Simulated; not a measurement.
**Cu in [Ar] 3d10 4s1: an all-electron calculation**

Aim: the levels, the sizes of the orbitals and the parts of the energy of neutral copper.

Program: a radial shooting solver on a logarithmic mesh, Libxc functionals. Level of theory: non-relativistic Kohn-Sham, TPSS, spin-polarised, spherical densities, point nucleus; open shells are filled with parallel spins first. These are calculated values, not measurements, unless marked.

### 1 The atom as given

| Quantity | Value |
| --- | --- |
| element | copper (Z = 29) |
| charge | 0 |
| electrons | 29 |
| configuration | [Ar] 3d10 4s1 |

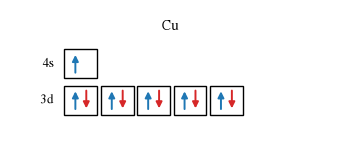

The shells outside the core, filled by Hund's rule for the drawing.

### 2 The run

Input:

```text
Z 29
configuration [Ar] 3d10 4s1
relativity non-relativistic
functional tpss,tpss
spin polarised
nucleus point
```

Started as:

```
$ python run_ks.py task.json out
```

This one command runs every case of the session in turn.

**Question.** What will this run give?

**Answer**, as computed:

| quantity | value |
| --- | --- |
| total energy | -1640.56820 hartree |
| exchange-correlation share of it | 4.10 % |
| −T/E | 0.9993 |
| highest occupied level | 4s up, -4.798 eV |
| most extended occupied level | 4s up, <r> = 2.94 bohr |
| radius at density 0.001 e/bohr³ | 4.10 bohr |
| maxima of the radial density | 3 |
| ionisation energy, NIST | 7.726 (exp.) eV |

**Reading.** The radial density shows 3 maxima for 4 occupied principal shells; where shells overlap, one shows as a shoulder or not at all. −T/E = 0.9993, near the virial value of 1. Minus the highest eigenvalue, 4.798 eV, is 62 % of the tabulated ionisation energy (7.726 eV); the potential of a semilocal functional falls off too fast, so its top eigenvalue is too shallow. 

**Sources of the measured values.**

NIST reports: ionisation energy of Cu 7.72638 eV.

Run time: the run behind this needed 0.25 s of wall time on one thread (processor not recorded).
